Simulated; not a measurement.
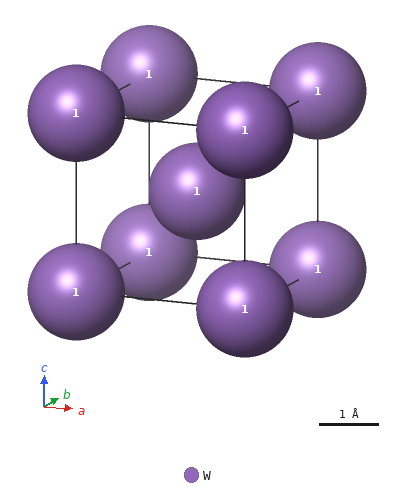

Fig. 1: The structure (spheres-only view of the cell 2 times as large as that of the calculation, set on its symmetry axes, seen slightly off an axis; atoms are numbered from 1 in the order of the input).

W: single-point calculation

W (Im-3m, 1 atom in the cell), computed with DFT, PBEsol, plane waves, PAW, no spin polarisation.

The structure derives from an entry of the Crystallography Open Database. Some settings of this run were made unusual or wrong on purpose. Figures and captions count atoms from 1; the log counts them from 0 in places.

**The program's output**
```
band count auto-derived: 13 (N_el = 14.0; filled up to band 7; 11 by the electrons, moments and atoms)
Engine: dft, x86_64-unknown-linux-gnu
Pseudopotentials: kind: paw
Pseudopotential: W, paw, valence charge 14, recommended cutoff 420 eV (normal), W.paw
Functional definition: PBEsol
  exchange = pbesol_x
  correlation = pbesol_c
Crystal: 1 atoms, lattice volume = 15.693 Å³
Basis set: ecut = 420 eV, 321 PW (Γ), exchange–correlation on 40×40×40 points (8 copies of the dense FFT grid, shifted against one another)
Bands: 13, of which v1, the nominal top of the filled ones, is band 7 counted from 1 (6 counted from 0)
Symmetry: 48 space group operations
Space group: Im-3m (ITA 229), of the structure as read, at distance tolerance 2.5e-5 Å
k-points: 752 of 27000
Non-local potential: W, projectors of the file, l = 0: 3, l = 1: 2, l = 2: 2, l = 3: 1
PAW form: soft (Blöchl's): semilocal exchange-correlation on the pseudo side does not see the compensation charge
PAW frozen core: W, regenerated for the run's functional, and the local potential with it (the file was generated under x = pbe(κ = 0.804, μ = 0.2195149727645171), c = pbe(β = 0.06672455060314922))
PAW one-centre angular grid: W, 590 points (default); XC on 64 Gauss nodes
Initial density: superposition of atomic densities (neutral atoms: chi_scale 0, normalization atom), corrected by the library's trained network
Initial wavefunctions: pseudopotential atomic-orbital guess
Functional: x = pbesol(κ = 0.804, μ = 0.12345679012345678), c = pbesol(β = 0.046)
SCF iter   1: F=—  HF=-10256.428819 eV  |F-HF|=—  |Δ(HF+E_count)|=         —  Δρ=2.39e-3  dr2=2.00e-4  ethr=1.77e-3  ⟨swp⟩=4.7  Hψ=48755  notcnv=0
preconditioner: auto → none  [metal: Δε(μ)=0.011 eV  Ē_g=12.613 eV  σ=2.000 eV  W_gap=0.00  n_scr=0 (ndim 8)  ℏωp=23.0 eV  f_vac=0.000  D(μ)=0.59/eV (n_scr^D=0)]
SCF iter   2: F=—  HF=-10256.428386 eV  |F-HF|=—  |Δ(HF+E_count)|=   4.33e-4  S|Δr|=    0.00e0  Δρ=1.15e-3  dr2=3.78e-5  ethr=1.43e-6  ⟨swp⟩=2.1  Hψ=19293  notcnv=0
SCF iter   3: F=—  HF=-10256.428426 eV  |F-HF|=—  |Δ(HF+E_count)|=   3.96e-5  S|Δr|=    0.00e0  Δρ=1.90e-4  dr2=3.13e-6  ethr=2.70e-7  ⟨swp⟩=2.2  Hψ=11989  notcnv=0
SCF iter   4: F=—  HF=-10256.428426 eV  |F-HF|=—  |Δ(HF+E_count)|=   9.21e-8  S|Δr|=    0.00e0  Δρ=6.23e-5  dr2=2.45e-7  ethr=2.24e-8  ⟨swp⟩=2.4  Hψ=13913  notcnv=0
SCF iter   5: F=-10256.428426 eV  HF=-10256.428426 eV  |F-HF|=9.41e-9  |Δ(HF+E_count)|=   4.37e-8  S|Δr|=    0.00e0  Δρ=1.45e-5  dr2=1.95e-8  ethr=7.14e-10  ⟨swp⟩=4.7  Hψ=35693  notcnv=0
SCF 1 converged in 5 iterations: F = -10256.428426 eV  dr2 = 1.95e-8
  greatest PAW one-centre occupation: 1.000 electrons in one spin orbital (limit 2), on the W atom at site 0 (counted from 0), in its partial waves of l = 0
```

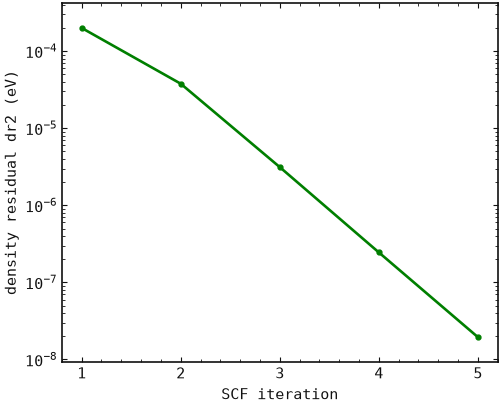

Fig. 2: Convergence of the self-consistent field: density residual dr2 against the SCF iteration. The residual falls at every step.

```
SCF converged after 5 iterations
Stability not checked: this state was not tested for a lower state beside it, because cold or Methfessel-Paxton smearing, or corrected tetrahedra, fill the levels in a way that the test cannot read (fill_not_monotonic; see scf.lower_state_search)
Free energy (F): -10256.428426 eV
Harris-Foulkes:  -10256.428426 eV  (|F-HF|=9.41e-9)
Internal energy: -10256.778462 eV  (E = F + TS)
E sigma→0 (E₀):  -10256.515935 eV
Entropy (-TS):   0.350036 eV (350.036 meV/atom)
Fermi energy:    22.582659 eV
--- Per-component energies (eV) ---
  E_band       = -80.385031
  E_kinetic    = 450.368664
  E_local      = -593.928844  (includes V_loc(G=0)·N_el)
  E_nonlocal   = 3.007136
  E_hartree    = 213.070336
  E_xc         = -265.407911
  E_vxc        = -238.883886  (∫ρ·V_xc dr)
  E_paw        = -8436.026749  (= ΣΔE_a)
  E_vpaw       = -127.086120  (= ΣTr[D̂ρ^β])
  E_aug_tail   = -0.000058  (compensation charges beyond the density's cutoff)
  E_ewald      = -1628.082828
  E_core_change = 0.221792  (= ΣΔE_core)
  E_smearing   = 0.350036  (= −TS)
  E_closure    = 0.000000  (closes the sum)
  Σ components = -10256.428426   (vs F -10256.428426, Δ=0.00e0)
--- Forces (eV/Å), atoms counted from 1 ---
  atom   1  W     -0.00000000     0.00000000     0.00000000
  max |Σ_I F_I| component: 1.31e-31 eV/Å
--- Stress (GPa, compression-positive) ---
       -4.000388      -0.000000       0.000000
       -0.000000      -4.000388       0.000000
        0.000000       0.000000      -4.000388
  P = ⅓ Tr σ = -4.0004 GPa (-40.004 kbar)
--- Band table (eV; the first three rows and the last of 752) ---
  k-point 0: bands = ["-51.3761", "-14.9476", "-14.9476", "-14.9476", "13.0100", "21.4441", "21.4441", "21.4441", "24.9492", "24.9492", "37.2542", "37.2542", "37.2542"]
  k-point 1: bands = ["-51.3746", "-14.9635", "-14.9525", "-14.9477", "13.0651", "21.4103", "21.4376", "21.4972", "24.8922", "24.9495", "37.3021", "37.3464", "37.3931"]
  k-point 2: bands = ["-51.3701", "-15.0104", "-14.9671", "-14.9479", "13.2282", "21.3120", "21.4140", "21.6559", "24.7405", "24.9517", "37.4385", "37.6197", "37.7876"]
  k-point 751: bands = ["-51.1295", "-15.8836", "-15.8836", "-15.8836", "16.7692", "16.7692", "27.9441", "27.9441", "27.9441", "31.0379", "31.0379", "31.0379", "38.9498"]
```

The run was set up as follows.

**Input file**
```yaml
crystal:
  lattice:
    - [-1.5771801398, 1.5771801398, 1.5771801398]
    - [1.5771801398, -1.5771801398, 1.5771801398]
    - [1.5771801398, 1.5771801398, -1.5771801398]
  atoms:
    - { symbol: W, position: [0.0, 0.0, 0.0] }
basis:
  ecutwfc: 420
kpoints:
  mp_grid: { grid: [30, 30, 30] }
hamiltonian:
  xc: pbesol
scf:
  occupations: { method: methfessel_paxton, width: 2.0 }
  max_iter: 60
output:
  forces: true
  eigenvalues: true
  stress: true
```

Launched with:
```bash
dft run input.yaml --threads 1 --pin off --max-ram 2560MiB --backend cpu --events-out ev --progress --plain --runs-dir out
```

**Outcome**

| quantity | value |
| --- | --- |
| outcome | converged |
| space group (tolerance 0.01 Å) | Im-3m (229) |
| electrons treated | 14 |
| free energy | −10256.4284 eV |
| Fermi energy | 22.583 eV |
| gap on the k-point mesh | none (metallic) |
| pressure | −4.00 GPa |
| largest force (length of the vector) | under 0.001 eV/Å |
| hardware | 1 thread of Intel Xeon (Granite Rapids), 192 GiB of memory available, shared host |
| wall time | 3.3 s |
| peak memory | 0.44 GiB |

The input was spoiled on purpose: a smearing of electronvolts (`scf.occupations`). So wide a smearing fills empty bands and washes out gaps and moments. The program still converged, but the numbers can't be taken as results for the intended system.
